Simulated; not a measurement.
**GeS (Pnma): spin-orbit coupling beyond the local functionals**

How far does spin-orbit coupling move the gap of GeS (Pnma)?

Main program and level: unnamed code; density functionals with and without spin-orbit coupling, plane waves, PAW.

**What was measured.**

- Gap 1.78 eV: optical gap: neutral exciton X, direct transition at Gamma, polarized along armchair; exciton binding not added; photoluminescence and reflectance contrast; 5 K; bulk crystal (“Anisotropic Optical and Vibrational Properties of GeS”, 2021, pmc:8624986).

- Gap 1.778 eV: optical gap: free neutral exciton (X) energy extrapolated to 0 K, armchair polarized, from PL; temperature-dependent photoluminescence, O'Donnell fit; 0 K; bulk crystal (about 50 nm thick flake encapsulated in h-BN) (“Optical properties of orthorhombic germanium sulfide: Unveiling the Anisotropic Nature of Wannier Exciton”, 2023, arxiv:2305.00174).

This is a report of a sequence of runs, with most program output left out.

## 1. Starting point

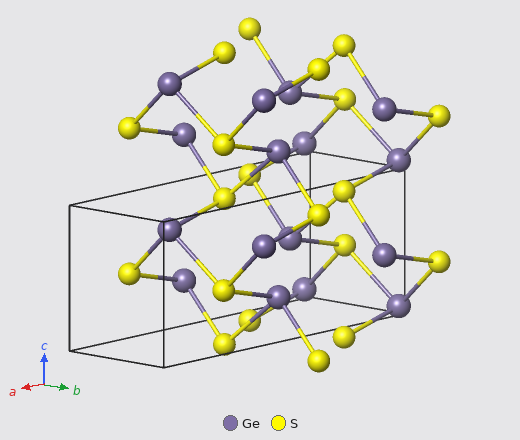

The cell as given, from a free direction (germanium purple, sulfur yellow). 1×2×2 cells are drawn. Some periodic images of atoms are drawn too.

The cell and positions come from the Crystallography Open Database and are kept as given unless a step says otherwise. The default PAW set here is soft_2. Its files were made with PBE.

## 2. HSE06, 2×4×4 mesh

This step: DFT, HSE06, plane waves, PAW.

File input.yaml:

```yaml
crystal:
  lattice:
    - [10.481, 0.0, 0.0]
    - [0.0, 3.646, 0.0]
    - [0.0, 0.0, 4.299]
  atoms:
    - { symbol: Ge, position: [0.1221, 0.25, 0.1277] }
    - { symbol: Ge, position: [0.3779, 0.75, 0.6277] }
    - { symbol: Ge, position: [0.6221, 0.25, 0.3723] }
    - { symbol: Ge, position: [0.8779, 0.75, 0.8723] }
    - { symbol: S, position: [0.8495, 0.25, 0.5023] }
    - { symbol: S, position: [0.6505, 0.75, 0.0023] }
    - { symbol: S, position: [0.3495, 0.25, 0.9977] }
    - { symbol: S, position: [0.1505, 0.75, 0.4977] }
kpoints:
  mp_grid: { grid: [2, 4, 4] }
  band_path:
    path:
      - [0.0, 0.0, 0.0]
      - [0.5, 0.0, 0.0]
      - [0.5, 0.5, 0.0]
      - [0.0, 0.5, 0.0]
      - [0.0, 0.0, 0.5]
      - [0.5, 0.0, 0.5]
      - [0.5, 0.5, 0.5]
      - [0.0, 0.5, 0.5]
      - [0.0, 0.0, 0.3]
    npoints: 1
hamiltonian:
  xc: hse06
scf:
  occupations: { method: fixed }
  n_extra_bands: 6
output:
  eigenvalues: true
```

Run with:

```
$ dft run input.yaml --threads 3 --pin off --max-ram 92160MiB --backend cuda --events-out ev --progress --plain --runs-dir out --devices 1 --max-vram 13GiB
```

It took 43 s on 1 × NVIDIA H100 80GB HBM3 (shared by 6 runs) with 3 threads of AMD EPYC 7R13 (Zen 3), shared host; peak memory 1.4 GiB.

Numbers from this step:

```yaml
gap: 1.669 eV
valence_top_at: k = (0.000, 0.000, 0.300)
conduction_bottom_at: Γ
least_direct_gap: 1.709 eV
exact_exchange_fraction: 0.25
```

The gap is indirect, with the least direct gap 0.04 eV higher.

## 3. HSE06+SOC, 2×4×4 mesh

The many-body steps leave out spin-orbit coupling, so its effect is taken from a two-component run, with twice the bands.

This step: DFT, HSE06 with spin-orbit coupling, plane waves, PAW.

Changes to input.yaml since step 2:

```diff
@@ -32,3 +32,6 @@
   occupations: { method: fixed }
-  n_extra_bands: 6
+  n_extra_bands: 12
+magnetization:
+  noncollinear: true
+  spin_orbit: true
 output:
```

It took 2.5 min on 1 × NVIDIA H100 80GB HBM3 (shared by 6 runs) with 3 threads; peak memory 2.4 GiB.

This step gave:

```
gap                     : 1.665 eV
valence top at          : k = (0.000, 0.000, 0.300)
conduction bottom at    : Γ
least direct gap        : 1.704 eV
exact-exchange fraction : 0.25
```

The gap is that of HSE06.

## 4. Together

Times are wall times on 1 × NVIDIA H100 80GB HBM3 (shared by 6 runs) with 3 threads of AMD EPYC 7R13 (Zen 3), shared host, good to a factor of about two.

| level | gap (eV) | with coupling (eV) | change (eV) | time | with coupling |
| --- | --- | --- | --- | --- | --- |
| HSE06 | 1.67 | 1.66 | −0.005 | 43 s | 2.5 min |

## 5. Summary of results

```
HSE06     : 1.67 eV
HSE06+SOC : 1.66 eV
```

Spin-orbit coupling changes the gap by −0.005 eV and the least direct gap by −0.01 eV. Against experiment, by HSE06+SOC: the direct gap of 1.70 eV lies −0.08 eV from the measured 1.78 eV (exciton, 5 K, 2021); the direct gap of 1.70 eV lies −0.07 eV from the measured 1.778 eV (exciton, 0 K, encapsulated, 2023). An exciton line or allowed optical edge lies below the quasiparticle gap by the binding energy; a forbidden edge can push the onset above it. The lattice is static and excitons are left out.

[Paths, hosts, dates, memory and timing lines, banners, echoed tables and standing remarks are left out of the program output.]

[Logs are printed without paths, hosts, clocks, repeated set-up lines and the standing remarks that a program may print on its own settings, such as how far it seeks lower states.]

[Runs of the session that timed out or met a known fault of the program may be left out.]

[Cells called generated may have been cut or substituted from an entry of the Crystallography Open Database or the Materials Project.]

[Hosts, paths, dates, database ids (printed as entryN), source tags and the programs' standing remarks are cut or masked in the printed files.]
